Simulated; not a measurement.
# RuTe2 (Te2Ru-type): one cell, many starting occupations, part 2 of 2

Task: map the metastable states of RuTe2 (Te2Ru-type) by varying the start. Cell and atoms stay fixed.

DFT LDA+U (U_eff = 2 eV on Ru d), plane waves, PAW. Earlier steps stand in the parts before.

### Step 5. Random orbitals: fully mixed, first filling

Input file input.yaml:

```yaml
crystal:
  lattice:
    - [5.29150005, 0.0, 0.0]
    - [0.0, 6.40430006, 0.0]
    - [0.0, 0.0, 4.01180004]
  atoms:
    - { symbol: Te, position: [0.2181, 0.3676, 0.0] }
    - { symbol: Te, position: [0.7819, 0.6324, 0.0] }
    - { symbol: Te, position: [0.7181, 0.1324, 0.5] }
    - { symbol: Te, position: [0.2819, 0.8676, 0.5] }
    - { symbol: Ru, position: [0.0, 0.0, 0.0], spin: 4.0 }
    - { symbol: Ru, position: [0.5, 0.5, 0.5], spin: 4.0 }
basis:
  ecutwfc: 420
  ecutrho_ratio: 4
kpoints:
  mp_grid: { grid: [4, 3, 5] }
hamiltonian:
  xc: lda
  hubbard:
    sites:
      - { site: 4, l: d, u_eff: 2.0, starting_ns: [{ spin: up, occupation_matrix: s4up }, { spin: down, occupation_matrix: s4down }] }
      - { site: 5, l: d, u_eff: 2.0, starting_ns: [{ spin: up, occupation_matrix: s5up }, { spin: down, occupation_matrix: s5down }] }
    occupation_matrices:
      s4up:
        matrix:
          - [0.83214, -0.05442, 0.03991, 0.29385, -0.14511]
          - [-0.05442, 0.94852, 0.01575, 0.11599, -0.05728]
          - [0.03991, 0.01575, 0.95845, -0.08506, 0.04201]
          - [0.29385, 0.11599, -0.08506, 0.34364, 0.30932]
          - [-0.14511, -0.05728, 0.04201, 0.30932, 0.81725]
      s4down:
        matrix:
          - [0.02, 0.0, 0.0, 0.0, 0.0]
          - [0.0, 0.02, 0.0, 0.0, 0.0]
          - [0.0, 0.0, 0.02, 0.0, 0.0]
          - [0.0, 0.0, 0.0, 0.02, 0.0]
          - [0.0, 0.0, 0.0, 0.0, 0.02]
      s5up:
        matrix:
          - [0.83214, -0.05442, 0.03991, 0.29385, -0.14511]
          - [-0.05442, 0.94852, 0.01575, 0.11599, -0.05728]
          - [0.03991, 0.01575, 0.95845, -0.08506, 0.04201]
          - [0.29385, 0.11599, -0.08506, 0.34364, 0.30932]
          - [-0.14511, -0.05728, 0.04201, 0.30932, 0.81725]
      s5down:
        matrix:
          - [0.02, 0.0, 0.0, 0.0, 0.0]
          - [0.0, 0.02, 0.0, 0.0, 0.0]
          - [0.0, 0.0, 0.02, 0.0, 0.0]
          - [0.0, 0.0, 0.0, 0.02, 0.0]
          - [0.0, 0.0, 0.0, 0.0, 0.02]
    ns_hold: { iters: 5 }
scf:
  occupations: { method: gaussian, width: 0.05 }
  lower_state_search: "off"
  max_iter: 150
output:
  forces: true
  stress: true
  eigenvalues: true
  populations: true
  hubbard: { sites: [{ site: 4, l: d }, { site: 5, l: d }] }
  write_density: true
  write_potential: true
  elf: true
  volumetric_format: npy
magnetization:
  spin_polarized: true
```

The typed matrices are held for 5 cycles.

Command:

```console
> dft run input.yaml --threads 4 --pin off --max-ram 6144MiB --backend cpu --events-out ev --progress --plain --runs-dir out
```

What it wrote, shortened:

```text
Warning: crystal.symmetry: narrowed to the stabiliser of the occupation matrices — unitary ops 8 → 2; lowered by the specified shells (site 4, l: d), (site 5, l: d); largest admitted image defect 4.4e-16, smallest excluded 2.3e-1 — at a splitting's scale: the group the occupation [...]
Warning: RAYON_NUM_THREADS=4 ignored (pool sized by the plan → 4); use --threads N
Te: projections on atomic orbitals take those of the free atom [Kr] 4d10 5s2 5p4, of charge +0.00 (hamiltonian.pseudopotentials.projection_atoms); the dataset's partial waves leave at most 7.8e-6 of an orbital's norm unspanned inside its sphere
Ru: projections on atomic orbitals take those of the free atom [Ar 3d10] 4s2 4p6 4d7 5s1, of charge +0.00 (hamiltonian.pseudopotentials.projection_atoms); the dataset's partial waves leave at most 8.1e-6 of an orbital's norm unspanned inside its sphere
[...]
Pseudopotentials: kind: paw
Pseudopotential: Te, paw, valence charge 16, recommended cutoff 420 eV (normal), Te.paw
Pseudopotential: Ru, paw, valence charge 16, recommended cutoff 420 eV (normal), Ru.paw
Functional definition: SPW92
[...]
Crystal: 6 atoms, lattice volume = 135.953 Å³
Basis set: ecut = 420 eV, 2665 PW (Γ)
Bands: 63, of which v1, the nominal top of the filled ones, is band 48 counted from 1 (47 counted from 0)
[...]
WARN: the starting moments were not kept: the SCF closed with an absolute magnetisation of 4.5e-6 μB, where they sum to 8 μB in size (2 sites). That is at most 0.1 of that sum. Measured as dr2_m measures the in/out step, that magnetisation stands 3.4e-12 eV from none, at or under the [...]
WARN: hamiltonian.hubbard: on 4 of 4 specified blocks the occupation matrix of this SCF's result fails the test of the specified filling. At site 4 ↑ (sites count from 0 in the list of atoms of the cell that this SCF solves) the least filled combination of the orbitals specified full has [...]
     5     Ru     16.2822     0.0000
  spilling = 0.004767 (of n_electrons = 96.000000)
--- Occupation matrices: 2 shells (run DFT+U table (all-electron-ortho-atomic); ε = 1.28e-3) ---
  Ru4 d_4D: site group C2h (2/m)
  Ru4 d_4D up     Tr n = 3.8323  λ = 0.540 0.586 0.879 0.885 0.943  [xz 0.78 Bg(1.00) | xy 0.52 Ag(1.00) | x2-y2 0.73 Ag(1.00) | yz 0.78 Bg(1.00) | z2 0.75 Ag(1.00)]
  Ru4 d_4D dn     Tr n = 3.8323  λ = 0.540 0.586 0.879 0.885 0.943  [xz 0.78 Bg(1.00) | xy 0.52 Ag(1.00) | x2-y2 0.73 Ag(1.00) | yz 0.78 Bg(1.00) | z2 0.75 Ag(1.00)]
  specified occupation → Ru4 d_4D up: matrix, ‖Δ‖_F = 0.9884, Tr Δ = +0.0677, displaced = 0.8609, d_λ = 0.6587; orbital distance = 1.3899
  specified occupation → Ru4 d_4D dn: matrix, ‖Δ‖_F = 1.7111, Tr Δ = -3.7323, displaced = 1.8662, d_λ = 1.7111; orbital distance = 0.0000
  Ru5 d_4D: site group C2h (2/m)
  Ru5 d_4D up     Tr n = 3.8323  λ = 0.540 0.586 0.879 0.885 0.943  [xz 0.78 Bg(1.00) | xy 0.52 Ag(1.00) | x2-y2 0.73 Ag(1.00) | yz 0.78 Bg(1.00) | z2 0.75 Ag(1.00)]
  Ru5 d_4D dn     Tr n = 3.8323  λ = 0.540 0.586 0.879 0.885 0.943  [xz 0.78 Bg(1.00) | xy 0.52 Ag(1.00) | x2-y2 0.73 Ag(1.00) | yz 0.78 Bg(1.00) | z2 0.75 Ag(1.00)]
  specified occupation → Ru5 d_4D up: matrix, ‖Δ‖_F = 1.0405, Tr Δ = +0.0677, displaced = 0.8966, d_λ = 0.6587; orbital distance = 1.4096
  specified occupation → Ru5 d_4D dn: matrix, ‖Δ‖_F = 1.7111, Tr Δ = -3.7323, displaced = 1.8662, d_λ = 1.7111; orbital distance = 0.0000
  Tr n, λ and their labels are of the run-group-symmetrised matrices; stabiliser: 16 of 16 elements of G0×{1,Θ} (closed), max defect 2.6e-6 at τ = 2.7e-4
```

Run time: 21 s. Hardware: 4 threads of Arm Neoverse V2, shared host; peak memory 0.81 GiB.

End state: a gap on the mesh of 0.70 eV, pressure -3.4 GPa, no moment over 0.05 μB in any sphere, largest force component 0.10 eV/Å, 2 symmetry operations imposed. The program reports that the typed filling wasn't kept.

How the shells are filled (orbitals counted by the eigenvalues of the occupation matrices):

```csv
shell,channel,electrons,over 0.8,0.2 to 0.8,under 0.2
Ru 4d (atom 5),up,3.83,3,2,0
Ru 4d (atom 5),down,3.83,3,2,0
```

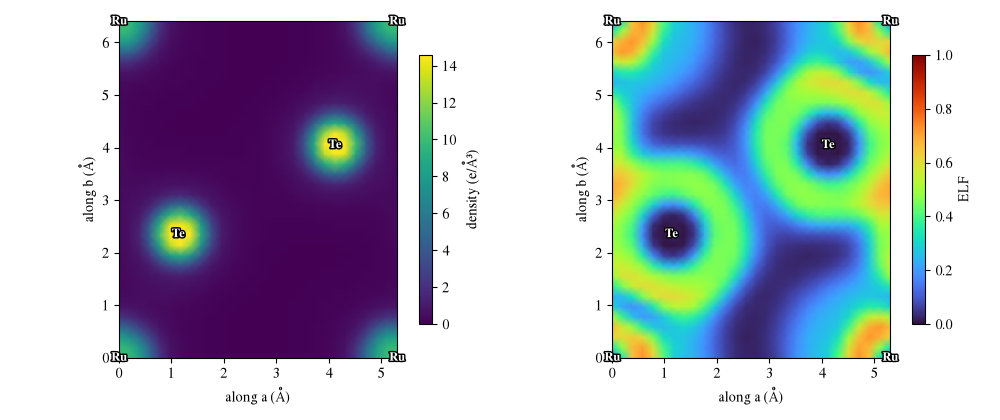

Density (left) and ELF (right) in a lattice plane of the grid's cell (edges 5.29 and 6.40 Å, at 0.000 of the third edge), which holds Te and Ru. Only atoms in the plane are labelled; the density scale stops at 14.59 e/Å³. Both are smooth fields of the valence electrons: close to the nuclei they are not physical.

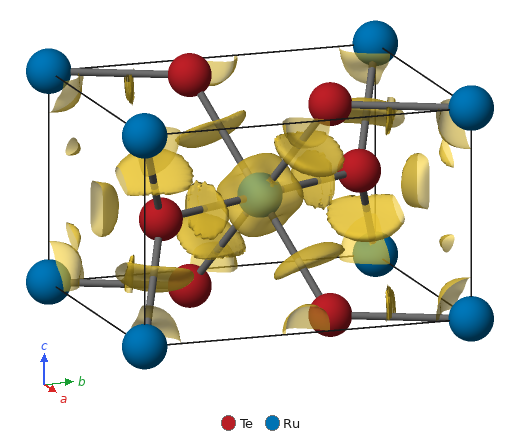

Surface of ELF = 0.59, drawn in one cell.

Outside the cores ELF peaks at 0.69 on the Te–Te line, 1.4 Å from Te; 0.65 beside Te, off the lines to its neighbours, 1.2 Å from Te; 0.65 on the Te–Ru line, 1.2 Å from Te.

### Step 6. Random orbitals: drawn by pairs, first filling

input.yaml: that of step 5 with these lines changed.

```diff
@@ -26,7 +26,7 @@
         matrix:
-          - [0.83214, -0.05442, 0.03991, 0.29385, -0.14511]
-          - [-0.05442, 0.94852, 0.01575, 0.11599, -0.05728]
-          - [0.03991, 0.01575, 0.95845, -0.08506, 0.04201]
-          - [0.29385, 0.11599, -0.08506, 0.34364, 0.30932]
-          - [-0.14511, -0.05728, 0.04201, 0.30932, 0.81725]
+          - [0.97, 0.0, 0.0, 0.0, 0.0]
+          - [0.0, 0.97, 0.0, 0.0, 0.0]
+          - [0.0, 0.0, 0.73413, 0.41042, 0.0]
+          - [0.0, 0.0, 0.41042, 0.25587, 0.0]
+          - [0.0, 0.0, 0.0, 0.0, 0.97]
       s4down:
@@ -40,7 +40,7 @@
         matrix:
-          - [0.83214, -0.05442, 0.03991, 0.29385, -0.14511]
-          - [-0.05442, 0.94852, 0.01575, 0.11599, -0.05728]
-          - [0.03991, 0.01575, 0.95845, -0.08506, 0.04201]
-          - [0.29385, 0.11599, -0.08506, 0.34364, 0.30932]
-          - [-0.14511, -0.05728, 0.04201, 0.30932, 0.81725]
+          - [0.97, 0.0, 0.0, 0.0, 0.0]
+          - [0.0, 0.97, 0.0, 0.0, 0.0]
+          - [0.0, 0.0, 0.73413, 0.41042, 0.0]
+          - [0.0, 0.0, 0.41042, 0.25587, 0.0]
+          - [0.0, 0.0, 0.0, 0.0, 0.97]
       s5down:
@@ -52,3 +52,3 @@
           - [0.0, 0.0, 0.0, 0.0, 0.02]
-    ns_hold: { iters: 5 }
+    ns_hold: until_converged
 scf:
@@ -63,6 +63,2 @@
   hubbard: { sites: [{ site: 4, l: d }, { site: 5, l: d }] }
-  write_density: true
-  write_potential: true
-  elf: true
-  volumetric_format: npy
 magnetization:
```

The typed matrices put 0.97 on the chosen orbitals and 0.02 on the others, and are held until the SCF converges, then released.

Command:

```console
> dft run input.yaml --threads 4 --pin off --max-ram 6144MiB --backend cpu --events-out ev --progress --plain --runs-dir out
```

What it wrote, shortened:

```text
Warning: crystal.symmetry: narrowed to the stabiliser of the occupation matrices — unitary ops 8 → 4; lowered by the specified shells (site 4, l: d), (site 5, l: d); largest admitted image defect 8.9e-16, smallest excluded 8.2e-1 — at a splitting's scale: the group the occupation [...]
Warning: RAYON_NUM_THREADS=4 ignored (pool sized by the plan → 4); use --threads N
Te: projections on atomic orbitals take those of the free atom [Kr] 4d10 5s2 5p4, of charge +0.00 (hamiltonian.pseudopotentials.projection_atoms); the dataset's partial waves leave at most 7.8e-6 of an orbital's norm unspanned inside its sphere
Ru: projections on atomic orbitals take those of the free atom [Ar 3d10] 4s2 4p6 4d7 5s1, of charge +0.00 (hamiltonian.pseudopotentials.projection_atoms); the dataset's partial waves leave at most 8.1e-6 of an orbital's norm unspanned inside its sphere
[...]
[... 4 set-up lines as earlier in the session ...]
[...]
Crystal: 6 atoms, lattice volume = 135.953 Å³
Basis set: ecut = 420 eV, 2665 PW (Γ)
Bands: 63, of which v1, the nominal top of the filled ones, is band 48 counted from 1 (47 counted from 0)
[...]
WARN: the starting moments were not kept: the SCF closed with an absolute magnetisation of 2.2e-6 μB, where they sum to 8 μB in size (2 sites). That is at most 0.1 of that sum. Measured as dr2_m measures the in/out step, that magnetisation stands 1.0e-12 eV from none, at or under the [...]
WARN: hamiltonian.hubbard: on 4 of 4 specified blocks the occupation matrix of this SCF's result fails the test of the specified filling. At site 4 ↑ (sites count from 0 in the list of atoms of the cell that this SCF solves) the least filled combination of the orbitals specified full has [...]
     5     Ru     16.2822    -0.0000
  spilling = 0.004767 (of n_electrons = 96.000000)
--- Occupation matrices: 2 shells (run DFT+U table (all-electron-ortho-atomic); ε = 3.61e-4) ---
  Ru4 d_4D: site group C2h (2/m)
  Ru4 d_4D up     Tr n = 3.8324  λ = 0.540 0.586 0.879 0.885 0.943  [xz 0.78 Bg(1.00) | xy 0.52 Ag(1.00) | x2-y2 0.73 Ag(1.00) | yz 0.78 Bg(1.00) | z2 0.75 Ag(1.00)]
  Ru4 d_4D dn     Tr n = 3.8324  λ = 0.540 0.586 0.879 0.885 0.943  [xz 0.78 Bg(1.00) | xy 0.52 Ag(1.00) | x2-y2 0.73 Ag(1.00) | yz 0.78 Bg(1.00) | z2 0.75 Ag(1.00)]
  specified occupation → Ru4 d_4D up: matrix, ‖Δ‖_F = 0.9760, Tr Δ = +0.0676, displaced = 0.8416, d_λ = 0.6587; orbital distance = 1.3749
  specified occupation → Ru4 d_4D dn: matrix, ‖Δ‖_F = 1.7111, Tr Δ = -3.7324, displaced = 1.8662, d_λ = 1.7111; orbital distance = 0.0000
  Ru5 d_4D: site group C2h (2/m)
  Ru5 d_4D up     Tr n = 3.8324  λ = 0.540 0.586 0.879 0.885 0.943  [xz 0.78 Bg(1.00) | xy 0.52 Ag(1.00) | x2-y2 0.73 Ag(1.00) | yz 0.78 Bg(1.00) | z2 0.75 Ag(1.00)]
  Ru5 d_4D dn     Tr n = 3.8324  λ = 0.540 0.586 0.879 0.885 0.943  [xz 0.78 Bg(1.00) | xy 0.52 Ag(1.00) | x2-y2 0.73 Ag(1.00) | yz 0.78 Bg(1.00) | z2 0.75 Ag(1.00)]
  specified occupation → Ru5 d_4D up: matrix, ‖Δ‖_F = 0.9760, Tr Δ = +0.0676, displaced = 0.8416, d_λ = 0.6587; orbital distance = 1.3749
  specified occupation → Ru5 d_4D dn: matrix, ‖Δ‖_F = 1.7111, Tr Δ = -3.7324, displaced = 1.8662, d_λ = 1.7111; orbital distance = 0.0000
  Tr n, λ and their labels are of the run-group-symmetrised matrices; stabiliser: 16 of 16 elements of G0×{1,Θ} (closed), max defect 1.1e-6 at τ = 7.7e-5
```

Wall time 25 s (4 threads of Arm Neoverse V2, shared host); peak memory 0.74 GiB.

Result: a gap on the mesh of 0.70 eV, pressure -3.4 GPa, no moment over 0.05 μB in any sphere, largest force component 0.10 eV/Å, 4 symmetry operations imposed. The program reports that the typed filling wasn't kept.

How the shells are filled (orbitals counted by the eigenvalues of the occupation matrices):

```csv
shell,channel,electrons,over 0.8,0.2 to 0.8,under 0.2
Ru 4d (atom 5),up,3.83,3,2,0
Ru 4d (atom 5),down,3.83,3,2,0
```

### Step 7. From atoms, default search

Input file input.yaml:

```yaml
crystal:
  lattice:
    - [5.29150005, 0.0, 0.0]
    - [0.0, 6.40430006, 0.0]
    - [0.0, 0.0, 4.01180004]
  atoms:
    - { symbol: Te, position: [0.2181, 0.3676, 0.0] }
    - { symbol: Te, position: [0.7819, 0.6324, 0.0] }
    - { symbol: Te, position: [0.7181, 0.1324, 0.5] }
    - { symbol: Te, position: [0.2819, 0.8676, 0.5] }
    - { symbol: Ru, position: [0.0, 0.0, 0.0], spin: 4.0 }
    - { symbol: Ru, position: [0.5, 0.5, 0.5], spin: 4.0 }
basis:
  ecutwfc: 420
  ecutrho_ratio: 4
kpoints:
  mp_grid: { grid: [4, 3, 5] }
hamiltonian:
  xc: lda
  hubbard:
    sites: [{ site: 4, l: d, u_eff: 2.0 }, { site: 5, l: d, u_eff: 2.0 }]
scf:
  occupations: { method: gaussian, width: 0.05 }
output:
  forces: true
  stress: true
  eigenvalues: true
  populations: true
  hubbard: { sites: [{ site: 4, l: d }, { site: 5, l: d }] }
  write_density: true
  write_potential: true
  elf: true
  volumetric_format: npy
magnetization:
  spin_polarized: true
```

Command:

```console
> dft run input.yaml --threads 4 --pin off --max-ram 6144MiB --backend cpu --events-out ev --progress --plain --runs-dir out
```

What it wrote, shortened:

```text
Warning: RAYON_NUM_THREADS=4 ignored (pool sized by the plan → 4); use --threads N
Te: projections on atomic orbitals take those of the free atom [Kr] 4d10 5s2 5p4, of charge +0.00 (hamiltonian.pseudopotentials.projection_atoms); the dataset's partial waves leave at most 7.8e-6 of an orbital's norm unspanned inside its sphere
Ru: projections on atomic orbitals take those of the free atom [Ar 3d10] 4s2 4p6 4d7 5s1, of charge +0.00 (hamiltonian.pseudopotentials.projection_atoms); the dataset's partial waves leave at most 8.1e-6 of an orbital's norm unspanned inside its sphere
[...]
[... 4 set-up lines as earlier in the session ...]
[...]
Crystal: 6 atoms, lattice volume = 135.953 Å³
Basis set: ecut = 420 eV, 2665 PW (Γ)
Bands: 63, of which v1, the nominal top of the filled ones, is band 48 counted from 1 (47 counted from 0)
[... 1 set-up line as earlier in the session ...]
[...]
WARN: the starting moments were not kept: the SCF closed with an absolute magnetisation of 5.3e-6 μB, where they sum to 8 μB in size (2 sites). That is at most 0.1 of that sum. Measured as dr2_m measures the in/out step, that magnetisation stands 3.2e-12 eV from none, at or under the [...]
  site symbol       q [e]    m [muB]
     0     Te     15.7445    -0.0000
     1     Te     15.7445    -0.0000
     2     Te     15.7445    -0.0000
     3     Te     15.7445    -0.0000
     4     Ru     16.2822     0.0000
     5     Ru     16.2822     0.0000
  spilling = 0.004767 (of n_electrons = 96.000000)
--- Occupation matrices: 2 shells (run DFT+U table (all-electron-ortho-atomic); ε = 1.19e-3) ---
  Ru4 d_4D: site group C2h (2/m)
  Ru4 d_4D up     Tr n = 3.8324  λ = 0.540 0.586 0.879 0.885 0.943  [xz 0.78 Bg(1.00) | xy 0.52 Ag(1.00) | x2-y2 0.73 Ag(1.00) | yz 0.78 Bg(1.00) | z2 0.75 Ag(1.00)]
  Ru4 d_4D dn     Tr n = 3.8324  λ = 0.540 0.586 0.879 0.885 0.943  [xz 0.78 Bg(1.00) | xy 0.52 Ag(1.00) | x2-y2 0.73 Ag(1.00) | yz 0.78 Bg(1.00) | z2 0.75 Ag(1.00)]
  Ru5 d_4D: site group C2h (2/m)
  Ru5 d_4D up     Tr n = 3.8324  λ = 0.540 0.586 0.879 0.885 0.943  [xz 0.78 Bg(1.00) | xy 0.52 Ag(1.00) | x2-y2 0.73 Ag(1.00) | yz 0.78 Bg(1.00) | z2 0.75 Ag(1.00)]
  Ru5 d_4D dn     Tr n = 3.8324  λ = 0.540 0.586 0.879 0.885 0.943  [xz 0.78 Bg(1.00) | xy 0.52 Ag(1.00) | x2-y2 0.73 Ag(1.00) | yz 0.78 Bg(1.00) | z2 0.75 Ag(1.00)]
  Tr n, λ and their labels are of the run-group-symmetrised matrices; stabiliser: 16 of 16 elements of G0×{1,Θ} (closed), max defect 1.7e-6 at τ = 2.5e-4
```

Run time: 20 s. Hardware: 4 threads of Arm Neoverse V2, shared host; peak memory 0.77 GiB.

End state: a gap on the mesh of 0.70 eV, pressure -3.4 GPa, no moment over 0.05 μB in any sphere, largest force component 0.10 eV/Å, 8 symmetry operations imposed.

How the shells are filled (orbitals counted by the eigenvalues of the occupation matrices):

```csv
shell,channel,electrons,over 0.8,0.2 to 0.8,under 0.2
Ru 4d (atom 5),up,3.83,3,2,0
Ru 4d (atom 5),down,3.83,3,2,0
```

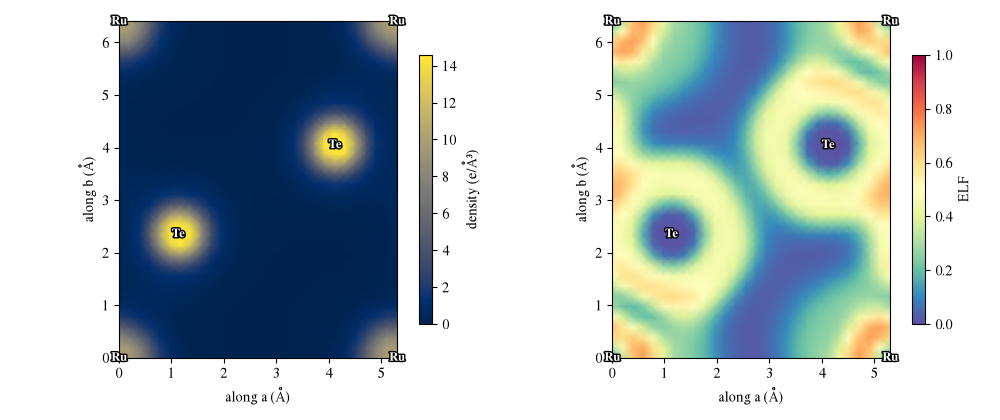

Density (left) and ELF (right) in a lattice plane of the grid's cell (edges 5.29 and 6.40 Å, at 0.000 of the third edge), which holds Te and Ru. Only atoms in the plane are labelled; the density scale stops at 14.59 e/Å³. Both are smooth fields of the valence electrons: close to the nuclei they are not physical.

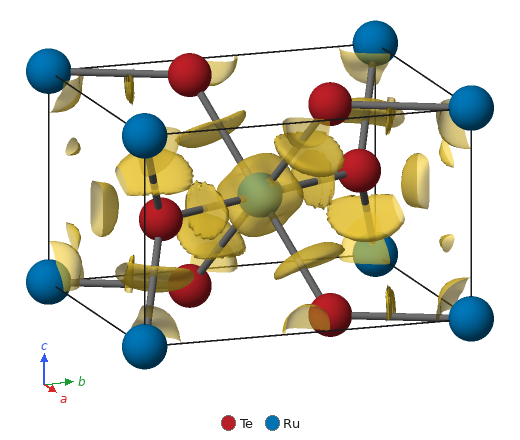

Surface of ELF = 0.59, drawn in one cell.

Outside the cores ELF peaks at 0.69 on the Te–Te line, 1.4 Å from Te; 0.65 beside Te, off the lines to its neighbours, 1.2 Å from Te; 0.65 on the Te–Ru line, 1.2 Å from Te.

### Step 8. The states in order of energy

The summary covers parts 1 to 2.

Energies count from the lowest free state and have the smearing extrapolated to zero.

| start | energy (meV/atom) | gap (eV) | pressure (GPa) | largest moment (μB) | SCF cycles | time |
| --- | --- | --- | --- | --- | --- | --- |
| random orbitals: drawn by pairs, first filling | 0.0 | 0.70 | -3.4 | 0.00 | 29 | 25 s |
| random orbitals: single harmonics, first filling | 0.0 | 0.70 | -3.4 | 0.00 | 31 | 24 s |
| natural orbitals of the symmetric run, filled by rank | 0.0 | 0.70 | -3.4 | 0.00 | 21 | 14 s |
| random orbitals: fully mixed, first filling | 0.0 | 0.70 | -3.4 | 0.00 | 22 | 21 s |
| from atoms, default search | 0.0 | 0.70 | -3.4 | 0.00 | 21 | 20 s |
| from atoms, symmetry kept, no search | 0.0 | 0.70 | -3.4 | 0.00 | 16 | 10 s |

The 6 free runs end within about 1 meV/atom of each other. The run with the program's default settings reaches the lowest one found. The lowest state found need not be the ground state, and the geometry wasn't relaxed for any of them.
